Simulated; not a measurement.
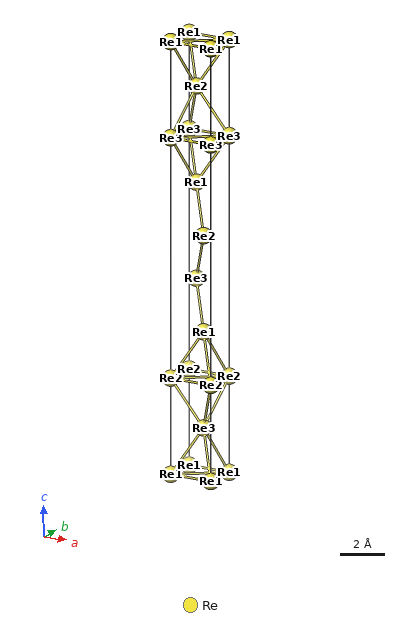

**Figure 1.** The input geometry (ball-and-stick view of the cell 3 times as large as that of the calculation, set on its symmetry axes, seen slightly off an axis; atoms are numbered from 1 in the order of the input). An atom can appear more than once, as a periodic image.

## Field-gradient calculation, with input and output: Re

The run: field-gradient calculation of Re (3 atoms in the cell). Method and program: DFT, PBEsol, all-electron PAW with datasets made for the crystal, scalar-relativistic, no spin polarisation.

The structure derives from a Materials Project entry. It belongs to a series of runs on one base structure; here: equal xx and yy strain of -1 %, crystal datasets. Figures and captions count atoms from 1; the log counts them from 0 in places.

**The input**
```yaml
crystal:
  lattice:
    - [1.3700839209, 0.7910183205, 6.6986080885]
    - [-1.3700839209, 0.7910183205, 6.6986080885]
    - [0.0, -1.5820366411, 6.6986080885]
  atoms:
    - { symbol: Re, position: [0.0, 0.0, 0.0] }
    - { symbol: Re, position: [0.22217388, 0.22217388, 0.22217388] }
    - { symbol: Re, position: [0.77782612, 0.77782612, 0.77782612] }
kpoints:
  mp_grid: { grid: [15, 15, 15] }
scf:
  occupations: { method: fermi_dirac, width: 0.05 }
hamiltonian:
  xc: pbesol
  pseudopotentials: { kind: all_electron, datasets: crystal }
output:
  forces: true
  stress: true
  eigenvalues: true
  efg: { contact_densities: true }
```

Machine: 1 thread of Arm Neoverse V1, 24 GiB of memory available, shared host.

Command:
```bash
dft run input.yaml --threads 1 --pin off --max-ram 6144MiB --backend cpu --events-out ev --progress --plain --runs-dir out
```

**What the program printed**
```
basis.fft_grid_basis auto: the FFT boxes are laid along the combinations [[1, 0, -1], [0, 1, -1], [0, 0, 1]] of the cell's own vectors, 2.740, 2.740 and 6.883 Å long. The dense box has 15×15×40 points. Along the cell's own vectors, as sized, it would have 40×40×40, 7.11 times as many. Of the 12 symmetry operations that the crystal satisfies within crystal.symmetry.tolerance (time reversal apart; of a slab, those that keep its plane) the dense box along the cell's own vectors carries 12, and the one as laid loses 8 of those. basis.fft_grid_basis: typed keeps the cell's own vectors: state it where this run's energies or levels are differenced outside the engine with another run's, or held beside a run that keeps those vectors.
hamiltonian.pseudopotentials.datasets: crystal makes datasets for this crystal and solves the spheres of its atoms anew in each pass: cutoff 280.0 eV, the density's 1120.0 eV; recipe f837eb62b39e.33, for an error of 0.50 meV an atom under PBE, 1.5 meV for the cell; an energy difference from a run of another recipe may be off by several times the error for the cell, under r2SCAN by more, where some 0.1 meV an atom stays at smaller errors; Re in spheres of 1.365 Å, 15 of its electrons in bands, 14 on its site; only band paths and densities of states list, in semicore columns, the levels of the semicore shells that are solved separately: 4f of Re
band count auto-derived: 31 (N_el = 45.0; filled up to band 23; 27 by the electrons, moments and atoms)
Re: output.efg is read without spin–orbit coupling, which moves field gradients at and beside such atoms by some per cent and up to a factor of two; PAW files take it under magnetization.noncollinear and magnetization.spin_orbit
Engine: dft, aarch64-unknown-linux-gnu
Pseudopotentials: kind: all_electron
Pseudopotential: Re, paw, valence charge 29, recommended cutoff 280 eV (normal), crystal/all_electron/pbesol/scalar/gaussian/Re, Koelling and Harmon's equation, gaussian nucleus
Functional definition: PBEsol
  exchange = pbesol_x
  correlation = pbesol_c
Crystal: 3 atoms, lattice volume = 43.558 Å³
Basis set: ecut = 280 eV, 463 PW (Γ), FFT grids on a1−a3, a2−a3, a3, exchange–correlation on 30×30×80 points (8 copies of the dense FFT grid, shifted against one another)
Bands: 31, of which v1, the nominal top of the filled ones, is band 23 counted from 1 (22 counted from 0)
Symmetry: 12 space group operations
Space group: R-3m (ITA 166), of the structure as read, at distance tolerance 3.5e-5 Å
k-points: 344 of 3375
Non-local potential: Re, projectors of the file, l = 0: 2, l = 1: 2, l = 2: 2
PAW form: soft (Blöchl's): semilocal exchange-correlation on the pseudo side does not see the compensation charge
PAW one-centre angular grid: Re, 590 points (default); XC on its mesh's 1817 points in the sphere
Initial density: superposition of atomic densities (neutral atoms: chi_scale 0, normalization atom)
Initial wavefunctions: pseudopotential atomic-orbital guess
Functional: x = pbesol(κ = 0.804, μ = 0.12345679012345678), c = pbesol(β = 0.046)
iter 1 solved again at ethr=1.43e-2 eV; its pass at ethr=1.00e-1 eV (dr2=6.44e0 eV) is discarded
SCF iter   1: F=—  HF=-1362068.549598 eV  |F-HF|=—  |Δ(HF+E_count)|=         —  Δρ=1.21e-1  dr2=6.62e0  ethr=1.43e-2  ⟨swp⟩=2.1  Hψ=52502  notcnv=0
preconditioner: auto → Kerker (q_TF=auto, 2.743 Å⁻¹)  [metal: Δε(μ)=0.003 eV  Ē_g=8.217 eV  σ=0.050 eV  W_gap=0.01  n_scr=16 (ndim 8)  ℏωp=25.8 eV  f_vac=0.000  D(μ)=2.48/eV (n_scr^D=30)]
SCF iter   2: F=—  HF=-1362067.454557 eV  |F-HF|=—  |Δ(HF+E_count)|=    1.10e0  Δρ=7.74e-2  dr2=2.69e0  ethr=1.43e-2  ⟨swp⟩=2.0  Hψ=21328  notcnv=0
iter 3 solved again at ethr=2.25e-5 eV; its pass at ethr=5.98e-3 eV (dr2=1.01e-2 eV) is discarded
SCF iter   3: F=—  HF=-1362066.277568 eV  |F-HF|=—  |Δ(HF+E_count)|=    1.18e0  Δρ=7.36e-3  dr2=1.03e-2  ethr=2.25e-5  ⟨swp⟩=2.1  Hψ=50132  notcnv=0  defer=19
SCF iter   4: F=—  HF=-1362066.435637 eV  |F-HF|=—  |Δ(HF+E_count)|=   1.58e-1  Δρ=6.46e-3  dr2=1.33e-2  ethr=2.25e-5  ⟨swp⟩=3.4  Hψ=29251  notcnv=0  defer=1
SCF iter   5: F=—  HF=-1362066.433345 eV  |F-HF|=—  |Δ(HF+E_count)|=   2.29e-3  Δρ=1.31e-3  dr2=1.06e-3  ethr=2.25e-5  ⟨swp⟩=3.0  Hψ=26778  notcnv=0
SCF iter   6: F=—  HF=-1362066.434590 eV  |F-HF|=—  |Δ(HF+E_count)|=   1.24e-3  Δρ=6.62e-4  dr2=4.44e-4  ethr=2.35e-6  ⟨swp⟩=2.0  Hψ=22460  notcnv=0  defer=7
SCF iter   7: F=—  HF=-1362066.434603 eV  |F-HF|=—  |Δ(HF+E_count)|=   1.33e-5  Δρ=9.95e-5  dr2=4.00e-6  ethr=9.86e-7  ⟨swp⟩=2.0  Hψ=18637  notcnv=0  defer=2
SCF iter   8: F=—  HF=-1362066.434594 eV  |F-HF|=—  |Δ(HF+E_count)|=   9.56e-6  Δρ=4.46e-5  dr2=1.06e-6  ethr=8.88e-9  ⟨swp⟩=3.0  Hψ=24209  notcnv=0
SCF iter   9: F=—  HF=-1362066.434595 eV  |F-HF|=—  |Δ(HF+E_count)|=   1.75e-6  Δρ=9.23e-5  dr2=1.25e-5  ethr=2.36e-9  ⟨swp⟩=3.0  Hψ=25344  notcnv=0  recentre
SCF iter  10: F=—  HF=-1362066.434595 eV  |F-HF|=—  |Δ(HF+E_count)|=   6.36e-7  Δρ=1.54e-5  dr2=1.47e-7  ethr=2.36e-9  ⟨swp⟩=3.0  Hψ=20107  notcnv=0
SCF iter  11: F=-1362066.434595 eV  HF=-1362066.434595 eV  |F-HF|=6.98e-10  |Δ(HF+E_count)|=   1.14e-8  Δρ=1.53e-6  dr2=9.41e-10  ethr=3.26e-10  ⟨swp⟩=2.0  Hψ=18627  notcnv=0
SCF 1 converged in 11 iterations: F = -1362066.434608 eV  dr2 = 9.41e-10
  Residual-converged pass: ⟨swp⟩=2.7  Hψ=18246  notcnv=0  max |occ|·‖R‖ = 6.4e-6 eV (tolerance 6.5e-6 eV)  dr2=9.13e-10  dr2_onsite=2.95e-10  max |Δocc| = 1.3e-10
  greatest PAW one-centre occupation: 0.998 electrons in one spin orbital (limit 2), on the Re atom at site 1 (counted from 0), in its partial waves of l = 0
```

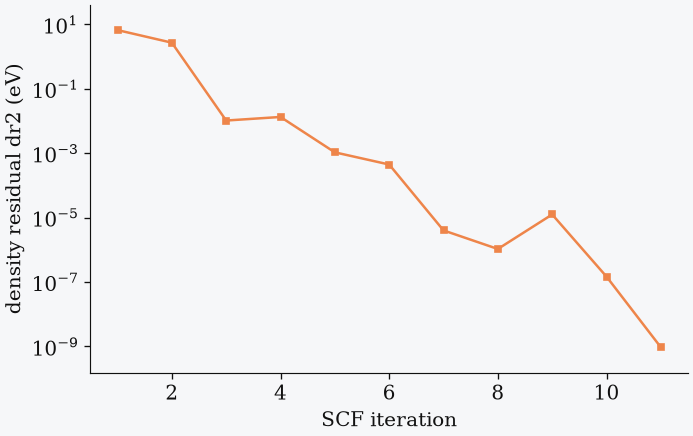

**Figure 2.** Convergence of the self-consistent field: density residual dr2 against the SCF iteration. The residual comes down, with one marked jump up, by a factor of about 10, at step 9.

```
SCF converged after 11 iterations
Free energy (F): -1362066.434608 eV
Harris-Foulkes:  -1362066.434608 eV  (|F-HF|=6.98e-10)
Internal energy: -1362066.413781 eV  (E = F + TS)
E sigma→0 (E₀):  -1362066.424195 eV
Entropy (-TS):   -0.020827 eV (-6.942 meV/atom)
Past the cutoff: the bands carry plane waves up to 1.75 times it, of which those up to 1.5 times it add -0.000316 eV an atom, each by itself; the spheres take 0.000221 eV an atom off the energy for waves past 1.75 times it
By the cutoff:   a pressure is off by up to 0.007 GPa (1.2 times the spheres' own share and the shells' term, over an atom's volume, and 0.004 GPa: a bound that held against runs at twice the plane waves)
Past the cutoffs: a stress includes 0.0018 GPa for waves and charges beyond them, in addition to the slope of what the spheres take
In the spheres:  the bands' charges fall short by 6.2e-7 e at most (sound up to 1e-3), those of shells solved beside the bands by 3.5e-7 e (sound up to 5e-4)
Fermi energy:    31.195490 eV
--- Per-component energies (eV) ---
  E_band       = 105.160616
  E_kinetic    = 683.794963
  E_local      = -11241.412305  (includes V_loc(G=0)·N_el)
  E_nonlocal   = 273.728186
  E_hartree    = 6259.314646
  E_xc         = -273.347782
  E_vxc        = -346.460762  (∫ρ·V_xc dr)
  E_paw        = -1392650.892925  (= ΣΔE_a)
  E_vpaw       = -58171.064832  (= ΣTr[D̂ρ^β])
  E_ewald      = -21505.542231
  E_smearing   = -0.020827  (= −TS)
  E_closure    = 56387.943667  (closes the sum)
  Σ components = -1362066.434608   (vs F -1362066.434608, Δ=0.00e0)
  The terms above E_closure are by the made datasets' own strengths, without shells solved beside the bands.
--- Forces (eV/Å), atoms counted from 1 ---
  atom   1  Re     0.00000000     0.00000000     0.00000000
  atom   2  Re    -0.00000000     0.00000000    -0.06140186
  atom   3  Re     0.00000000    -0.00000000     0.06140186
  max |Σ_I F_I| component: 2.08e-17 eV/Å
--- Stress (GPa, compression-positive) ---
        3.078590       0.000000       0.000000
        0.000000       3.078590       0.000000
        0.000000       0.000000      -2.469304
  P = ⅓ Tr σ = 1.2293 GPa (12.293 kbar)
  It holds what live shells' own plane waves past their cutoff add
--- PAW observables at the nuclei: V_zz in 10²¹ V/m², potentials from the cell's mean, atoms counted from 1 ---
  atom   1  Re V_zz =    -6.541861   η = 0.0000   by run symmetry: allowed
            electrostatic potential = -15141.651610 V   contact ρ = 9526489.683545 e/Å³
  atom   2  Re V_zz =    -0.647449   η = 0.0000   by run symmetry: allowed
            electrostatic potential = -15141.733700 V   contact ρ = 9526486.483375 e/Å³
  atom   3  Re V_zz =    -0.647449   η = 0.0000   by run symmetry: allowed
            electrostatic potential = -15141.733700 V   contact ρ = 9526486.483375 e/Å³
--- Band table (eV; the first three rows and the last of 344) ---
  k-point 0: bands = ["-48.6773", "-48.5731", "-48.5345", "-10.9097", "-10.8709", "-10.0780", "-10.0780", "-9.9991", "-9.9991", "-9.9070", "-9.8872", "-9.8872", "21.1329", "24.1837", "24.2427", "29.2346", "29.2346", "29.2939", "29.3282", "29.4192", "29.6210", "29.6210", "30.0274", "30.0274", "31.8121", "31.8121", "33.8669", "33.8669"]
  k-point 1: bands = ["-48.6728", "-48.5700", "-48.5315", "-10.9135", "-10.8524", "-10.1175", "-10.0898", "-10.0355", "-10.0109", "-9.9338", "-9.9133", "-9.8942", "21.3246", "24.3542", "24.4469", "28.7443", "28.9163", "29.1906", "29.3498", "29.3803", "29.7842", "29.8509", "30.1229", "30.1571", "31.6251", "31.6783", "33.9322", "34.1021"]
  k-point 2: bands = ["-48.6602", "-48.5610", "-48.5230", "-10.9095", "-10.8207", "-10.2283", "-10.1318", "-10.1228", "-10.0606", "-10.0439", "-9.9341", "-9.9145", "21.8728", "24.8171", "25.0072", "27.9579", "28.2693", "28.7777", "29.1046", "29.7831", "30.0442", "30.1551", "30.2609", "30.4734", "31.2746", "31.4596", "34.0412", "34.4367"]
  k-point 343: bands = ["-48.6634", "-48.5939", "-48.5170", "-11.1783", "-10.2859", "-10.2455", "-10.1322", "-10.1075", "-9.9863", "-9.9699", "-9.9398", "-9.9176", "22.4794", "22.5986", "24.5474", "28.5967", "28.7417", "29.1221", "29.4344", "29.5779", "29.7221", "29.7944", "30.0769", "31.1186", "32.1836", "32.3410", "32.9581", "33.0076"]
```

**Results in brief**

```csv
quantity,value
outcome,converged
space group (tolerance 0.01 Å),R-3m (166)
electrons in bands (core shells apart),45
free energy,−1362066.4346 eV
Fermi energy,31.195 eV
pressure,1.23 GPa
field gradient V_zz (10²¹ V/m²),"Re −6.54, Re −0.65, Re −0.65"
largest force (length of the vector),0.061 eV/Å
wall time,4.7 min
peak memory,3.2 GiB
```

**Notes**

The program warns: the field gradients leave out spin–orbit coupling. Spin–orbit coupling is left out, which matters for Re.
